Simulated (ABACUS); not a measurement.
**Run report: FeO, band-structure run (part 1 of 2)**

The run: band-structure run of FeO (Fm-3m, 2 atoms in the cell). Method and program: Kohn-Sham DFT of a periodic cell, r2SCAN, SG15 ONCV 1.2 PBE, spin-polarised (ABACUS 3.10.1).

The structure derives from an entry of the Crystallography Open Database. It belongs to a series of runs on one base structure; here: bands on the converged density.

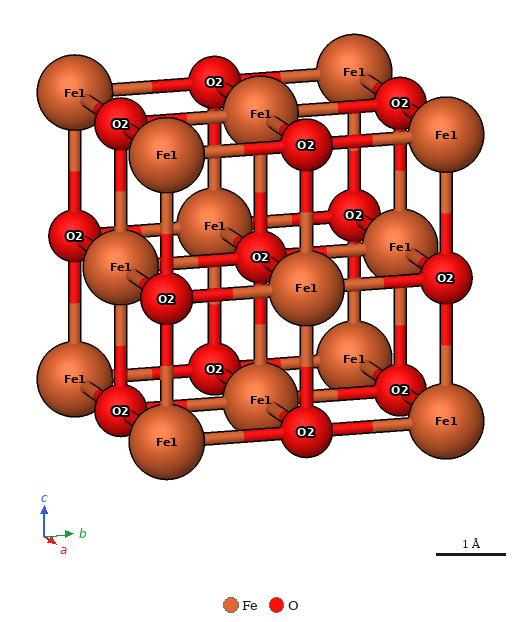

*The structure (ball-and-stick view of the cell 4 times as large as that of the calculation, set on its symmetry axes, seen slightly off an axis; atoms are numbered from 1 in the order of the input).*

Near neighbours in the crystal (not all of them lie inside the picture): Fe has 6 O at 2.16 Å; O has 6 Fe at 2.16 Å.

## Input
```
INPUT_PARAMETERS
suffix              FeO
calculation         nscf
basis_type          lcao
pseudo_dir          ./
orbital_dir         ./
symmetry            -1
dft_functional      MGGA_X_R2SCAN+MGGA_C_R2SCAN
ecutwfc             100.0
pseudo_rcut         10
nspin               2
nbands              23
ks_solver           genelpa
smearing_method     fd
smearing_sigma      0.00367493
scf_thr             1e-07
scf_nmax            100
mixing_type         broyden
mixing_beta         0.4
mixing_tau          1
init_chg            file
out_band            1
```

## File STRU
```
ATOMIC_SPECIES
Fe 55.8450 Fe_ONCV_PBE-1.2.upf
O 15.9990 O_ONCV_PBE-1.2.upf

NUMERICAL_ORBITAL
Fe_confined-atom_7au_3s2p2d1f.orb
O_confined-atom_6au_2s2p1d.orb

LATTICE_CONSTANT
5.7602554485

LATTICE_VECTORS
0.0000000000 0.7071067812 0.7071067812
0.7071067812 0.0000000000 0.7071067812
0.7071067812 0.7071067812 0.0000000000

ATOMIC_POSITIONS
Cartesian

Fe
0.0
1
0.0000000000 0.0000000000 0.0000000000 1 1 1 mag 3

O
0.0
1
0.7071067812 0.7071067812 0.7071067812 1 1 1 mag 0
```

## File KPT
```
K_POINTS
12
Line
0.00000000 0.00000000 0.00000000 10 // G
0.50000000 0.00000000 0.50000000 10 // X
0.50000000 0.25000000 0.75000000 10 // W
0.37500000 0.37500000 0.75000000 10 // K
0.00000000 0.00000000 0.00000000 10 // G
0.50000000 0.50000000 0.50000000 10 // L
0.62500000 0.25000000 0.62500000 10 // U
0.50000000 0.25000000 0.75000000 10 // W
0.50000000 0.50000000 0.50000000 10 // L
0.37500000 0.37500000 0.75000000 1 // K
0.62500000 0.25000000 0.62500000 10 // U
0.50000000 0.00000000 0.50000000 1 // X
```

Launched with:
```bash
OMP_NUM_THREADS=1 mpirun -np 4 abacus > log
```

## What the program printed
```
ABACUS v3.10.1

               Atomic-orbital Based Ab-initio Computation at UStc

 ------------------------------------------------------------------------------------

 READING GENERAL INFORMATION
                           global_out_dir = OUT.FeO/
                           global_in_card = INPUT
                               pseudo_dir = ./
                              orbital_dir = ./
                                    DSIZE = 4
                                    GSIZE = 1

 READING UNITCELL INFORMATION
                                    ntype = 2
                  lattice constant (Bohr) = 5.76026
              lattice constant (Angstrom) = 3.04819

 READING ATOM TYPE 1
                               atom label = Fe
                      L=0, number of zeta = 3
                      L=1, number of zeta = 2
                      L=2, number of zeta = 2
                      L=3, number of zeta = 1
             number of atom for this type = 1
               magnetization of element 1 = 3

 READING ATOM TYPE 2
                               atom label = O
                      L=0, number of zeta = 2
                      L=1, number of zeta = 2
                      L=2, number of zeta = 1
             number of atom for this type = 1
               magnetization of element 2 = 0

                        TOTAL ATOM NUMBER = 2
CARTESIAN COORDINATES ( UNIT =       5.760255448500 Bohr ).
    atom                   x                   y                   z     mag                  vx                  vy                  vz
tauc_Fe1            0.0000000000        0.0000000000        0.0000000000  3.0000        0.0000000000        0.0000000000        0.0000000000
tauc_O1            0.7071067812        0.7071067812        0.7071067812  0.0000        0.0000000000        0.0000000000        0.0000000000

                          Volume (Bohr^3) = 135.148
                             Volume (A^3) = 20.0269

 Lattice vectors: (Cartesian coordinate: in unit of a_0)
                   +0           +0.707107           +0.707107
            +0.707107                  +0           +0.707107
            +0.707107           +0.707107                  +0
 Reciprocal vectors: (Cartesian coordinate: in unit of 2 pi/a_0)
            -0.707107           +0.707107           +0.707107
            +0.707107           -0.707107           +0.707107
            +0.707107           +0.707107           -0.707107
 The esolver type has been set to : ksdft_lcao

                PAO radial cut off (Bohr) = 10

 Read in pseudopotential file is Fe_ONCV_PBE-1.2.upf
                     pseudopotential type = NC
          exchange-correlation functional = PBE
                 nonlocal core correction = 0
                        valence electrons = 16
                                     lmax = 2
                           number of zeta = 0
                     number of projectors = 6
                           L of projector = 0
                           L of projector = 0
                           L of projector = 1
                           L of projector = 1
                           L of projector = 2
                           L of projector = 2
 XC functional updated to : MGGA_X_R2SCAN+MGGA_C_R2SCAN
          exchange-correlation functional = MGGA_X_R2SCAN+MGGA_C_R2SCAN
                PAO radial cut off (Bohr) = 10

 Read in pseudopotential file is O_ONCV_PBE-1.2.upf
                     pseudopotential type = NC
          exchange-correlation functional = PBE
                 nonlocal core correction = 0
                        valence electrons = 6
                                     lmax = 1
                           number of zeta = 0
                     number of projectors = 4
                           L of projector = 0
                           L of projector = 0
                           L of projector = 1
                           L of projector = 1
 XC functional updated to : MGGA_X_R2SCAN+MGGA_C_R2SCAN
          exchange-correlation functional = MGGA_X_R2SCAN+MGGA_C_R2SCAN
     initial pseudo atomic orbital number = 0
 The readin total magnetization is 3

 SETUP THE ELECTRONS NUMBER
            electron number of element Fe = 16
      total electron number of element Fe = 16
             electron number of element O = 6
       total electron number of element O = 6
            AUTOSET number of electrons:  = 22
                           occupied bands = 11
                                   NLOCAL = 39
                                   NBANDS = 23
                                   NBANDS = 23
                                   NLOCAL = 39

%%%%%%%%%%%%%%%%%%%%%%%%%%%%%%%%%%%%%%%%%%%%%%%%%%%%%%%%%%%%%%%%%%%%%%%%%%%%%%%%%%%%%%%%%%%%%%%%%%%%%%%%%%
 Warning: the number of valence electrons in pseudopotential > 8 for Fe: [Ar] 3d6 4s2
 Pseudopotentials with additional electrons can yield (more) accurate outcomes, but may be less efficient.
 If you're confident that your chosen pseudopotential is appropriate, you can safely ignore this warning.
%%%%%%%%%%%%%%%%%%%%%%%%%%%%%%%%%%%%%%%%%%%%%%%%%%%%%%%%%%%%%%%%%%%%%%%%%%%%%%%%%%%%%%%%%%%%%%%%%%%%%%%%%%

 SETUP THE PLANE WAVE BASIS
 energy cutoff for charge/potential (unit:Ry) = 400
            fft grid for charge/potential = [ 40, 40, 40 ]
                        fft grid division = [ 5, 5, 5 ]
        big fft grid for charge/potential = [ 8, 8, 8 ]
                                     nbxx = 128
                                     nrxx = 16000

 SETUP PLANE WAVES FOR CHARGE/POTENTIAL
                    number of plane waves = 18197
                         number of sticks = 925

 PARALLEL PW FOR CHARGE/POTENTIAL
     PROC   COLUMNS(POT)             PW
        1            231           4549
        2            230           4550
        3            232           4549
        4            232           4549
 --------------- sum -------------------
        4            925          18197
                            number of |g| = 223
                                  max |g| = 336
                                  min |g| = 1.5

----------- Double Check Mixing Parameters Begin ------------
mixing_type: broyden
mixing_beta: 0.4
mixing_gg0: 1
mixing_gg0_min: 0.1
mixing_beta_mag: 1.6
mixing_gg0_mag: 0
mixing_ndim: 8
----------- Double Check Mixing Parameters End ------------

 SETUP K-POINTS
                                    nspin = 2
                                   nkstot = 102
K-POINTS DIRECT COORDINATES
 KPOINTS    DIRECT_X    DIRECT_Y    DIRECT_Z  WEIGHT
       1  0.00000000  0.00000000  0.00000000  1.0000
       2  0.05000000  0.00000000  0.05000000  1.0000
       3  0.10000000  0.00000000  0.10000000  1.0000
       4  0.15000000  0.00000000  0.15000000  1.0000
       5  0.20000000  0.00000000  0.20000000  1.0000
       6  0.25000000  0.00000000  0.25000000  1.0000
       7  0.30000000  0.00000000  0.30000000  1.0000
       8  0.35000000  0.00000000  0.35000000  1.0000
       9  0.40000000  0.00000000  0.40000000  1.0000
      10  0.45000000  0.00000000  0.45000000  1.0000
      11  0.50000000  0.00000000  0.50000000  1.0000
      12  0.50000000  0.02500000  0.52500000  1.0000
      13  0.50000000  0.05000000  0.55000000  1.0000
      14  0.50000000  0.07500000  0.57500000  1.0000
      15  0.50000000  0.10000000  0.60000000  1.0000
      16  0.50000000  0.12500000  0.62500000  1.0000
      17  0.50000000  0.15000000  0.65000000  1.0000
      18  0.50000000  0.17500000  0.67500000  1.0000
      19  0.50000000  0.20000000  0.70000000  1.0000
      20  0.50000000  0.22500000  0.72500000  1.0000
      21  0.50000000  0.25000000  0.75000000  1.0000
      22  0.48750000  0.26250000  0.75000000  1.0000
      23  0.47500000  0.27500000  0.75000000  1.0000
      24  0.46250000  0.28750000  0.75000000  1.0000
      25  0.45000000  0.30000000  0.75000000  1.0000
      26  0.43750000  0.31250000  0.75000000  1.0000
      27  0.42500000  0.32500000  0.75000000  1.0000
      28  0.41250000  0.33750000  0.75000000  1.0000
      29  0.40000000  0.35000000  0.75000000  1.0000
      30  0.38750000  0.36250000  0.75000000  1.0000
[... 72 further k points ...]

           k-point number in this process = 102
       minimum distributed K point number = 102
                             nks(nspin=2) = 204
                          nkstot(nspin=2) = 204

[... K-POINTS CARTESIAN COORDINATES: 204 rows ...]

[... K-POINTS DIRECT COORDINATES: 204 rows ...]

 SETUP PLANE WAVES FOR WAVE FUNCTIONS
     energy cutoff for wavefunc (unit:Ry) = 100
              fft grid for wave functions = [ 40, 40, 40 ]
                    number of plane waves = 2891
                         number of sticks = 265

 PARALLEL PW FOR WAVE FUNCTIONS
     PROC   COLUMNS(POT)             PW
        1             66            722
        2             66            722
        3             66            724
        4             67            723
 --------------- sum -------------------
        4            265           2891

 SET NONLOCAL PSEUDOPOTENTIAL PROJECTORS
 SET NONLOCAL PSEUDOPOTENTIAL PROJECTORS
 max number of nonlocal projetors among all species is 6

 -------------------------------------------
 NONSELF-CONSISTENT
 -------------------------------------------

 SETUP SEARCHING RADIUS FOR PROGRAM TO SEARCH ADJACENT ATOMS
                  longest orb rcut (Bohr) = 7
   longest nonlocal projector rcut (Bohr) = 2.16
                     search radius (Bohr) = 18.3
              searching radius is (Bohr)) = 18.3
         searching radius unit is (Bohr)) = 5.76
                         PeriodicBoundary = 1
                        Radius(unit:lat0) = 3.18
                                   glayer = [ 5, 5, 5 ]
                             glayer_minus = [ 4, 4, 4 ]
```

Run time: the ABACUS run behind this (2 atoms in its input, one SCF iteration) took 2.4 s of wall time on 4 MPI ranks of Intel Xeon 6975P-C (Granite Rapids). The host was shared with other jobs.
